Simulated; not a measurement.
**P_Si in Si3N4 (P6_3/m), charge 0**

One charge state (0) of a substitutional impurity in Si3N4 (P6_3/m), run in a cell of 126 host atoms with 1 Si taken out and 1 P put in.

Main program and level: unnamed code; plane-wave PAW DFT, PBEsol; relaxation and single points of a defect supercell.

**1. The structure**

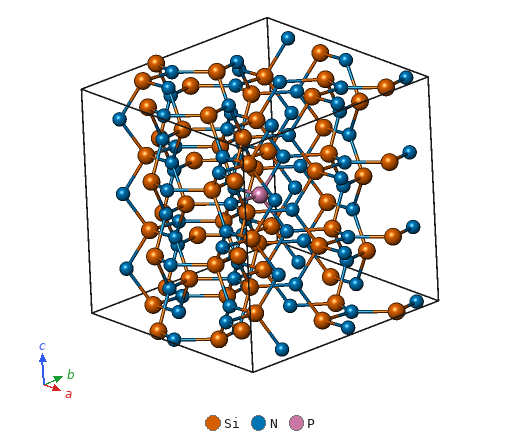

Start, viewed slightly off an axis; silicon orange, nitrogen blue, phosphorus pink. Some periodic images of atoms are drawn too.

The cell holds 126 atoms: 53 Si, 72 N and 1 P. Cell: a = 13.206 Å, b = 13.206 Å, c = 8.731 Å, α = 90.0°, β = 90.0°, γ = 120.0°. It derives from Si3N4 (space group P6_3/m). Nearest the centre at fractional (0.353, 0.473, 0.583): P44 at 0.00 Å, N62 at 1.73 Å, N113 at 1.74 Å, N71 at 1.74 Å, N67 at 1.74 Å, Si86 at 2.91 Å, Si2 at 2.91 Å, Si56 at 3.00 Å.

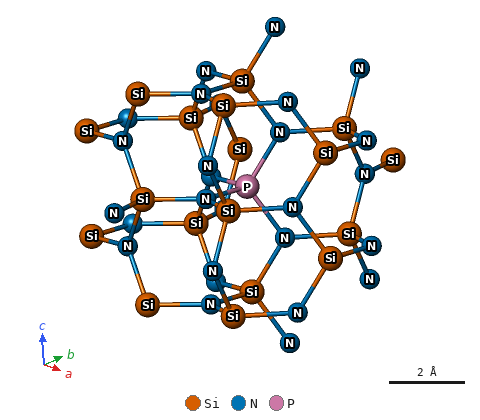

The atoms within 5 Å of the centre.

Known beforehand: the electronic dielectric constant, (4.29, 4.29, 4.37), and the static one, (8.29, 8.29, 8.25), from a response run on this crystal (DFPT, PBEsol) at that run's own cell.

The cell's shortest repeat is 8.7 Å.

The total moment is held at 1 μB.

**2. Relaxation, PBEsol**

Each atom starts 0.05 Å or so off its site in a random direction: a symmetric start keeps its symmetry, and would miss off-centre moves and Jahn–Teller distortions. Forces are taken at one point at (¼, ¼, ¼). The electron count is odd, so at least one spin is unpaired; this run locks the moment at 1 μB.

Contents of q0_M1.relax/input.yaml:

```yaml
crystal:
  lattice:
    - [11.43668588, 6.60297367, 0.0]
    - [-11.43668588, 6.60297367, 0.0]
    - [0.0, 0.0, 2.91025578]
  atoms:
    - { symbol: Si, position: [0.01950046, 0.80655545, 0.75] }
    - { symbol: Si, position: [0.3528338, 0.47322211, 0.75] }
    - { symbol: Si, position: [0.68616713, 0.13988878, 0.75] }
    - { symbol: Si, position: [0.21294502, 0.01950046, 0.25] }
    - { symbol: Si, position: [0.54627835, 0.68616713, 0.25] }
    - { symbol: Si, position: [0.87961168, 0.3528338, 0.25] }
    - { symbol: Si, position: [0.13988878, 0.45372165, 0.25] }
    - { symbol: Si, position: [0.47322211, 0.12038832, 0.25] }
    - { symbol: Si, position: [0.80655545, 0.78705498, 0.25] }
    - { symbol: Si, position: [0.19344455, 0.21294502, 0.75] }
    - { symbol: Si, position: [0.52677789, 0.87961168, 0.75] }
    - { symbol: Si, position: [0.86011122, 0.54627835, 0.75] }
    - { symbol: Si, position: [0.12038832, 0.6471662, 0.75] }
    - { symbol: Si, position: [0.45372165, 0.31383287, 0.75] }
    - { symbol: Si, position: [0.78705498, 0.98049954, 0.75] }
    - { symbol: Si, position: [0.31383287, 0.86011122, 0.25] }
    - { symbol: Si, position: [0.6471662, 0.52677789, 0.25] }
    - { symbol: Si, position: [0.98049954, 0.19344455, 0.25] }
    - { symbol: "N", position: [0.0, 0.66666667, 0.75] }
    - { symbol: "N", position: [0.33333333, 0.33333333, 0.75] }
    - { symbol: "N", position: [0.66666667, 0.0, 0.75] }
    - { symbol: "N", position: [0.0, 0.33333333, 0.25] }
    - { symbol: "N", position: [0.33333333, 0.0, 0.25] }
    - { symbol: "N", position: [0.66666667, 0.66666667, 0.25] }
    - { symbol: "N", position: [0.21345843, 0.45653274, 0.75] }
    - { symbol: "N", position: [0.54679176, 0.12319941, 0.75] }
    - { symbol: "N", position: [0.8801251, 0.78986608, 0.75] }
    - { symbol: "N", position: [0.09025902, 0.8801251, 0.25] }
    - { symbol: "N", position: [0.42359235, 0.54679176, 0.25] }
    - { symbol: "N", position: [0.75692569, 0.21345843, 0.25] }
    - { symbol: "N", position: [0.12319941, 0.57640765, 0.25] }
    - { symbol: "N", position: [0.45653274, 0.24307431, 0.25] }
    - { symbol: "N", position: [0.78986608, 0.90974098, 0.25] }
    - { symbol: "N", position: [0.21013392, 0.09025902, 0.75] }
    - { symbol: "N", position: [0.54346726, 0.75692569, 0.75] }
    - { symbol: "N", position: [0.87680059, 0.42359235, 0.75] }
    - { symbol: "N", position: [0.1198749, 0.21013392, 0.25] }
    - { symbol: "N", position: [0.45320824, 0.87680059, 0.25] }
    - { symbol: "N", position: [0.78654157, 0.54346726, 0.25] }
    - { symbol: "N", position: [0.24307431, 0.78654157, 0.75] }
    - { symbol: "N", position: [0.57640765, 0.45320824, 0.75] }
    - { symbol: "N", position: [0.90974098, 0.1198749, 0.75] }
  supercell: [1, 1, 3]
  defects: [{ substitution: { at: 43, symbol: P } }]
basis:
  ecutwfc: 420
  xc_grid: 2
hamiltonian:
  xc: pbesol
  pseudopotentials: { kind: paw, paw: { folder: soft_1 }, xc_functional: pbe }
kpoints:
  mp_grid: { grid: [1, 1, 1], shift: [0.25, 0.25, 0.25] }
magnetization:
  spin_polarized: true
  initial_magnetization: 1
  spin_locking: { lock_magnetization: hard }
scf:
  occupations: { method: fixed }
  max_iter: 80
output:
  forces: true
  charged_corrections: { epsilon: [4.29, 4.29, 4.37], static_epsilon: [8.29, 8.29, 8.25] }
relax:
  f_tol: 0.02
  max_steps: 80
  random_displacement: { amplitude: 0.05, seed: 7675 }
checkpoint:
  write: "../q0_M1.relax.run"
  compress: false
  write_wavefunctions: true
  write_every: 100000
```

On the command line:

```bash
> dft run input.yaml --threads 8 --pin off --max-ram 22609MiB --backend cpu --events-out ev --progress --plain --runs-dir out
```

Numbers of over 12 decimals in the logs are rounded to 6 here.

What it wrote:

```text
[... repeated set-up lines and file paths are left out, and long positions are rounded to six places ...]
Engine: dft, aarch64-unknown-linux-gnu
Pseudopotentials: kind: paw
Pseudopotential: Si, paw, valence charge 4, recommended cutoff 420 eV (normal), soft_1/Si.paw
Pseudopotential: N, paw, valence charge 5, recommended cutoff 420 eV (normal), soft_1/N.paw
Pseudopotential: P, paw, valence charge 5, recommended cutoff 420 eV (normal), soft_1/P.paw
Functional definition: PBEsol
  exchange = pbesol_x
  correlation = pbesol_c
Crystal: 126 atoms, lattice volume = 1318.628 Å³
Basis set: ecut = 420 eV, 25805 PW (Γ), exchange–correlation on 180×180×120 points (8 copies of the dense FFT grid, shifted against one another)
Bands: 415, of which v1, the nominal top of the filled ones, is band 289 counted from 1 (288 counted from 0)
Symmetry: 1 space group operations
k-points: 1
Non-local potential: Si, projectors of the file, l = 0: 2, l = 1: 2, l = 2: 1
Non-local potential: N, projectors of the file, l = 0: 2, l = 1: 2, l = 2: 1
Non-local potential: P, projectors of the file, l = 0: 2, l = 1: 2, l = 2: 1
PAW form: soft (Blöchl's): semilocal exchange-correlation on the pseudo side does not see the compensation charge
PAW frozen core: Si, regenerated for the run's functional, and the local potential with it (the file was generated under x = pbe(κ = 0.804, μ = 0.219515), c = pbe(β = 0.066725))
PAW frozen core: N, regenerated for the run's functional, and the local potential with it (the file was generated under x = pbe(κ = 0.804, μ = 0.219515), c = pbe(β = 0.066725))
PAW frozen core: P, regenerated for the run's functional, and the local potential with it (the file was generated under x = pbe(κ = 0.804, μ = 0.219515), c = pbe(β = 0.066725))
PAW one-centre angular grid: Si, 110 points (default); XC on 64 Gauss nodes
PAW one-centre angular grid: N, 110 points (default); XC on 64 Gauss nodes
PAW one-centre angular grid: P, 110 points (default); XC on 64 Gauss nodes
Initial density: superposition of atomic densities (chi_scale 0.1, normalization cell, long waves kept (reshape's long-wave potential 0.22 eV rms))
Starting moments: Σ|m| = 1 μB on 126 of 126 sites
Initial wavefunctions: pseudopotential atomic-orbital guess
Functional: x = pbesol(κ = 0.804, μ = 0.123457), c = pbesol(β = 0.046)
SCF iter   1: F=—  HF=-61171.113167 eV  |F-HF|=—  |Δ(HF+E_count)|=         —  Δρ=7.44e-2 (↑7.41e-2 ↓7.44e-2)  dr2=3.11e2  dr2_m=3.93e-3  M=1.000 μB ∫|m|=1.001 μB  β_m=0.30  ethr=3.10e-3  ⟨swp⟩=7.0  Hψ=3333  notcnv=0  defer=242
preconditioner: auto → Resta (q_TF=auto, 2.377 Å⁻¹)  ε∞=3.6  [insulator: Δε(μ)=0.019 eV  Ē_g=15.361 eV  n_scr=282 (ndim 8)  ℏωp=24.6 eV  f_vac=0.009  ε∞_Penn≈3.6]
spin=Collinear: Resta preconditioning applied to the charge; magnetization (m = ρ↑ − ρ↓) channel mixes plain (no charge-response kernel on spin).
SCF iter   2: F=—  HF=-61096.232805 eV  |F-HF|=—  |Δ(HF+E_count)|=    7.49e1  Δρ=3.80e-2 (↑3.75e-2 ↓3.80e-2)  dr2=7.79e1  dr2_m=1.59e-2  M=1.000 μB ∫|m|=1.004 μB  β_m=0.44  ethr=3.10e-3  ⟨swp⟩=3.0  Hψ=1443  notcnv=0  defer=245
SCF iter   3: F=—  HF=-61074.273932 eV  |F-HF|=—  |Δ(HF+E_count)|=    2.20e1  Δρ=1.40e-2 (↑1.40e-2 ↓1.40e-2)  dr2=5.52e0  dr2_m=2.26e-2  M=1.000 μB ∫|m|=1.166 μB  β_m=0.69  ethr=3.10e-3  ⟨swp⟩=5.0  Hψ=1318  notcnv=0  defer=246
SCF iter   4: F=—  HF=-61073.433527 eV  |F-HF|=—  |Δ(HF+E_count)|=   8.40e-1  Δρ=2.81e-3 (↑2.81e-3 ↓2.23e-3)  dr2=3.47e-1  dr2_m=7.30e-3  M=1.000 μB ∫|m|=1.097 μB  β_m=0.64  ethr=9.56e-4  ⟨swp⟩=4.0  Hψ=1368  notcnv=0  defer=247
SCF iter   5: F=—  HF=-61073.413987 eV  |F-HF|=—  |Δ(HF+E_count)|=   1.95e-2  Δρ=8.77e-4 (↑8.77e-4 ↓8.63e-4)  dr2=4.20e-2  dr2_m=3.53e-4  M=1.000 μB ∫|m|=1.084 μB  β_m=0.77  ethr=6.02e-5  ⟨swp⟩=5.5  Hψ=1045  notcnv=0  defer=249
SCF iter   6: F=—  HF=-61073.434293 eV  |F-HF|=—  |Δ(HF+E_count)|=   2.03e-2  Δρ=4.25e-4 (↑4.25e-4 ↓3.53e-4)  dr2=1.06e-2  dr2_m=1.36e-4  M=1.000 μB ∫|m|=1.074 μB  β_m=0.85  ethr=7.27e-6  ⟨swp⟩=4.5  Hψ=1181  notcnv=0  defer=249
SCF iter   7: F=—  HF=-61073.441579 eV  |F-HF|=—  |Δ(HF+E_count)|=   7.29e-3  Δρ=1.82e-4 (↑1.82e-4 ↓1.68e-4)  dr2=1.66e-3  dr2_m=1.47e-5  M=1.000 μB ∫|m|=1.071 μB  β_m=0.81  ethr=1.83e-6  ⟨swp⟩=3.5  Hψ=1306  notcnv=0  defer=249
SCF iter   8: F=—  HF=-61073.441713 eV  |F-HF|=—  |Δ(HF+E_count)|=   1.34e-4  Δρ=6.87e-5 (↑6.87e-5 ↓6.17e-5)  dr2=2.78e-4  dr2_m=2.16e-6  M=1.000 μB ∫|m|=1.071 μB  β_m=0.85  ethr=2.88e-7  ⟨swp⟩=2.5  Hψ=1285  notcnv=0  defer=249
SCF iter   9: F=—  HF=-61073.442006 eV  |F-HF|=—  |Δ(HF+E_count)|=   2.94e-4  Δρ=2.98e-5 (↑2.98e-5 ↓2.60e-5)  dr2=4.88e-5  dr2_m=8.14e-7  M=1.000 μB ∫|m|=1.070 μB  β_m=0.82  ethr=4.82e-8  ⟨swp⟩=2.5  Hψ=1168  notcnv=0  defer=249
SCF iter  10: F=-61073.442045 eV  HF=-61073.442042 eV  |F-HF|=2.75e-6  |Δ(HF+E_count)|=   3.62e-5  Δρ=7.96e-6 (↑7.96e-6 ↓7.69e-6)  dr2=3.81e-6  dr2_m=3.90e-8  M=1.000 μB ∫|m|=1.070 μB  ethr=1.73e-9  ⟨swp⟩=5.0  Hψ=2427  notcnv=0
SCF 1 converged in 10 iterations: F = -61073.442045 eV  dr2 = 3.81e-6
  greatest PAW one-centre occupation: 0.808 electrons in one spin orbital (limit 2), on the N atom at site 70 (counted from 0), in its partial waves of l = 0
relax step   1: F+E_penalty+E_count = -61073.44204516 eV  Δ(F+E_penalty+E_count) = +0.000e0 eV  max|allowed force component| = 3.334e0 eV/Å  Δτ_max = 0.0000 Å  (10 SCF iters, dr2 threshold 1.00e-5 eV, accepted)
[... the SCF cycles and remarks between the steps are left out from here to the last step ...]
relax step   2: F+E_penalty+E_count = -61076.42404598 eV  Δ(F+E_penalty+E_count) = -2.982e0 eV  max|allowed force component| = 1.859e0 eV/Å  Δτ_max = 0.0377 Å  (6 SCF iters, dr2 threshold 1.00e-4 eV, accepted)
relax step   3: F+E_penalty+E_count = -61078.19810160 eV  Δ(F+E_penalty+E_count) = -1.774e0 eV  max|allowed force component| = 3.717e-1 eV/Å  Δτ_max = 0.0656 Å  (6 SCF iters, dr2 threshold 1.00e-4 eV, accepted)
relax step   4: F+E_penalty+E_count = -61078.23103483 eV  Δ(F+E_penalty+E_count) = -3.293e-2 eV  max|allowed force component| = 2.728e-1 eV/Å  Δτ_max = 0.0298 Å  (6 SCF iters, dr2 threshold 8.63e-6 eV, accepted)
relax step   5: F+E_penalty+E_count = -61078.24558334 eV  Δ(F+E_penalty+E_count) = -1.455e-2 eV  max|allowed force component| = 2.583e-1 eV/Å  Δτ_max = 0.0338 Å  (6 SCF iters, dr2 threshold 4.65e-6 eV, accepted)
relax step   6: F+E_penalty+E_count = -61078.02087206 eV  Δ(F+E_penalty+E_count) = +2.247e-1 eV  max|allowed force component| = 2.024e0 eV/Å  Δτ_max = 0.1717 Å  (7 SCF iters, dr2 threshold 3.60e-5 eV, rejected (line search))
relax step   7: F+E_penalty+E_count = -61078.25790555 eV  Δ(F+E_penalty+E_count) = -1.232e-2 eV  max|allowed force component| = 1.623e-1 eV/Å  Δτ_max = 0.0187 Å  (9 SCF iters, accepted)
relax step   8: F+E_penalty+E_count = -61078.27613095 eV  Δ(F+E_penalty+E_count) = -1.823e-2 eV  max|allowed force component| = 4.575e-1 eV/Å  Δτ_max = 0.0955 Å  (7 SCF iters, dr2 threshold 1.04e-5 eV, accepted)
relax step   9: F+E_penalty+E_count = -61078.29320669 eV  Δ(F+E_penalty+E_count) = -1.708e-2 eV  max|allowed force component| = 2.506e-1 eV/Å  Δτ_max = 0.0290 Å  (5 SCF iters, dr2 threshold 8.26e-5 eV, accepted)
relax step  10: F+E_penalty+E_count = -61078.30902205 eV  Δ(F+E_penalty+E_count) = -1.582e-2 eV  max|allowed force component| = 3.442e-1 eV/Å  Δτ_max = 0.0522 Å  (6 SCF iters, dr2 threshold 1.89e-5 eV, accepted)
relax step  11: F+E_penalty+E_count = -61078.19317778 eV  Δ(F+E_penalty+E_count) = +1.158e-1 eV  max|allowed force component| = 1.501e0 eV/Å  Δτ_max = 0.1444 Å  (7 SCF iters, dr2 threshold 3.56e-5 eV, rejected (line search))
relax step  12: F+E_penalty+E_count = -61078.32666973 eV  Δ(F+E_penalty+E_count) = -1.765e-2 eV  max|allowed force component| = 7.421e-2 eV/Å  Δτ_max = 0.0702 Å  (8 SCF iters, accepted)
relax step  13: F+E_penalty+E_count = -61078.32785858 eV  Δ(F+E_penalty+E_count) = -1.189e-3 eV  max|allowed force component| = 4.617e-2 eV/Å  Δτ_max = 0.0094 Å  (7 SCF iters, accepted)
relax step  14: F+E_penalty+E_count = -61078.32786636 eV  Δ(F+E_penalty+E_count) = -7.781e-6 eV  max|allowed force component| = 9.619e-2 eV/Å  Δτ_max = 0.0064 Å  (7 SCF iters, accepted)
relax step  15: F+E_penalty+E_count = -61078.32819580 eV  Δ(F+E_penalty+E_count) = -3.294e-4 eV  max|allowed force component| = 2.101e-2 eV/Å  Δτ_max = 0.0041 Å  (4 SCF iters, dr2 threshold 3.58e-6 eV, accepted)
SCF iter   1: F=—  HF=-61078.328729 eV  |F-HF|=—  |Δ(HF+E_count)|=         —  Δρ=3.39e-5 (↑3.39e-5 ↓3.33e-5)  dr2=5.09e-5  dr2_m=1.04e-6  M=1.000 μB ∫|m|=1.060 μB  β_m=0.30  ethr=1.27e-7  ⟨swp⟩=4.5  Hψ=1588  notcnv=0  defer=249
SCF iter   2: F=—  HF=-61078.328232 eV  |F-HF|=—  |Δ(HF+E_count)|=   4.97e-4  Δρ=2.40e-5 (↑2.40e-5 ↓2.36e-5)  dr2=2.34e-5  dr2_m=5.67e-7  M=1.000 μB ∫|m|=1.060 μB  β_m=0.62  ethr=8.82e-9  ⟨swp⟩=1.5  Hψ=847  notcnv=0  defer=249
SCF iter   3: F=—  HF=-61078.328226 eV  |F-HF|=—  |Δ(HF+E_count)|=   6.49e-6  Δρ=3.55e-6 (↑3.55e-6 ↓3.47e-6)  dr2=4.69e-7  dr2_m=1.40e-8  M=1.000 μB ∫|m|=1.060 μB  β_m=0.66  ethr=4.06e-9  ⟨swp⟩=2.5  Hψ=1163  notcnv=0  defer=249
iter 4 did not close the SCF: its close was put off for a magnetic moment that had not settled (scf_convergence_deferred on its scf_iter line)
SCF iter   4: F=-61078.328226 eV  HF=-61078.328226 eV  |F-HF|=1.70e-8  |Δ(HF+E_count)|=   5.68e-8  Δρ=1.45e-6 (↑1.39e-6 ↓1.45e-6)  dr2=7.54e-8  dr2_m=3.08e-9  M=1.000 μB ∫|m|=1.060 μB  β_m=0.74  ethr=1.73e-11  ⟨swp⟩=4.5  Hψ=2426  notcnv=0
SCF iter   5: F=-61078.328226 eV  HF=-61078.328226 eV  |F-HF|=2.54e-9  |Δ(HF+E_count)|=  6.48e-10  Δρ=4.30e-7 (↑4.30e-7 ↓3.61e-7)  dr2=8.58e-9  dr2_m=1.50e-10  M=1.000 μB ∫|m|=1.060 μB  ethr=1.31e-11  ⟨swp⟩=1.5  Hψ=2002  notcnv=0
SCF 16 converged in 5 iterations: F = -61078.328226 eV  dr2 = 8.58e-9
relax step  16: F+E_penalty+E_count = -61078.32822562 eV  Δ(F+E_penalty+E_count) = -2.982e-5 eV  max|allowed force component| = 4.497e-3 eV/Å  Δτ_max = 0.0018 Å  (5 SCF iters, accepted)
NSCF: frozen V_eff on 1 k-points
the band table was solved once a step of the walk had ended and its energy, with any forces and stress, was formed, with the checks that follow a solve (4195 applications of the Hamiltonian). They found nothing against the state; [...]
SCF converged after 5 iterations
Magnetization: 1.0000 μB (289.0000 up, 288.0000 down)
Absolute magnetization: 1.0627 μB (∫|ρ↑−ρ↓|, with the PAW one-centre terms)
Spin contamination: 0.0021 ħ² per cell (⟨S²⟩ above its minimum at these occupations)
Per-site moments (μB) at R_I (Å): [(9.619146541222814e-5, 0.716008), (0.012744, 0.700290), (2.5104809126109506e-5, 0.714510), [... 123 left out ...]
Free energy (F): -61078.328226 eV
Harris-Foulkes:  -61078.328226 eV  (|F-HF|=2.54e-9)
Internal energy: -61078.328226 eV  (E = F + TS)
E sigma→0 (E₀):  -61078.328226 eV
Fermi energy:    11.324288 (↑ 11.324288, ↓ 7.895589) eV
--- Per-component energies (eV) ---
  E_band       = 483.538384
  E_kinetic    = 11977.716032
  E_local      = -18253.898747  (includes V_loc(G=0)·N_el)
  E_nonlocal   = 3679.746169
  E_hartree    = 6413.531980
  E_xc         = -7389.771982
  E_vxc        = -8144.384145  (∫ρ·V_xc dr)
  E_paw        = -35839.129335  (= ΣΔE_a)
  E_vpaw       = -1602.769915  (= ΣTr[D̂ρ^β])
  E_aug_tail   = 0.064411  (compensation charges beyond the density's cutoff)
  E_ewald      = -21670.328680
  E_core_change = 3.741928  (= ΣΔE_core)
  E_smearing   = -0.000000  (= −TS)
  E_closure    = -0.000000  (closes the sum)
  Σ components = -61078.328226   (vs F -61078.328226, Δ=0.00e0)
--- Forces (eV/Å), atoms counted from 1 ---
  atom   1  Si    -0.00016113     0.00059424     0.00029230
  atom   2  Si     0.00032907     0.00279889    -0.00029562
  [... 41 atoms left out ...]
  atom  44  P     -0.00177108     0.00295327     0.00122207
  [... 7 atoms left out ...]
  atom  52  Si     0.00163991     0.00298916    -0.00004846
  [... 3 atoms left out ...]
  atom  56  Si    -0.00132249    -0.00050466    -0.00009912
  [... 5 atoms left out ...]
  atom  62  N      0.00309776    -0.00206977     0.00056288
  [... 4 atoms left out ...]
  atom  67  N     -0.00449667     0.00018258     0.00021958
  [... 3 atoms left out ...]
  atom  71  N     -0.00133629    -0.00072021    -0.00034876
  [... 14 atoms left out ...]
  atom  86  Si     0.00076981     0.00256855    -0.00067392
  [... 2 atoms left out ...]
  atom  89  Si    -0.00057694    -0.00253562     0.00028905
  [... 23 atoms left out ...]
  atom 113  N     -0.00123034    -0.00092556    -0.00058315
  [... 13 atoms left out ...]
  max |Σ_I F_I| component: 3.39e-5 eV/Å
--- Band table (eV) ---
  k-point 0 ↑: bands = ["-10.0138", "-9.7405", "-9.6474", "-9.3658", [... 407 left out ...] "17.1172", "17.1563", "17.1690", "17.1886"]
  k-point 0 ↓: bands = ["-9.9407", "-9.7245", "-9.6466", "-9.3264", [... 407 left out ...] "17.1302", "17.1658", "17.1800", "17.1954"]
--- Relaxed structure (16 steps of the walk, 14 accepted, 0 SCFs on fresh bases) ---
  F+E_penalty+E_count = -61078.32822562 eV   max|allowed force component| = 4.497e-3 eV/Å
  atoms:
    - { symbol: Si, position: [0.019113, 0.806405, 0.250664] }
    - { symbol: Si, position: [0.348687, 0.471620, 0.245024] }
    [... 41 atoms left out ...]
    - { symbol: P, position: [0.366486, 0.481460, 0.583613] }
    [... 7 atoms left out ...]
    - { symbol: Si, position: [0.194154, 0.215582, 0.583602] }
    [... 3 atoms left out ...]
    - { symbol: Si, position: [0.454822, 0.314866, 0.583608] }
    [... 5 atoms left out ...]
    - { symbol: N, position: [0.335821, 0.339956, 0.583613] }
    [... 4 atoms left out ...]
    - { symbol: N, position: [0.223581, 0.458638, 0.583598] }
    [... 3 atoms left out ...]
    - { symbol: N, position: [0.414817, 0.550153, 0.404949] }
    [... 14 atoms left out ...]
    - { symbol: Si, position: [0.348690, 0.471628, 0.922213] }
    [... 2 atoms left out ...]
    - { symbol: Si, position: [0.543906, 0.684729, 0.751305] }
    [... 23 atoms left out ...]
    - { symbol: N, position: [0.414809, 0.550163, 0.762297] }
    [... 13 atoms left out ...]
```

Elapsed: 8.5 min, on 8 threads of Arm Neoverse V2, shared host; peak memory 5.6 GiB.

[end of part 1 of 2]

[Logs are printed without paths, hosts, clocks, repeated set-up lines and the standing remarks that a program may print on its own settings, such as how far it seeks lower states.]

[Hosts, paths, dates, database ids (printed as entryN), source tags and the programs' standing remarks are cut or masked in the printed files.]

[A defect's name tells the site on which it was built; relaxed atoms can leave that site.]

[For some hosts the program warned that the k-mesh of the response run may be too coarse for force constants and the static dielectric constant; such warnings are not shown here.]
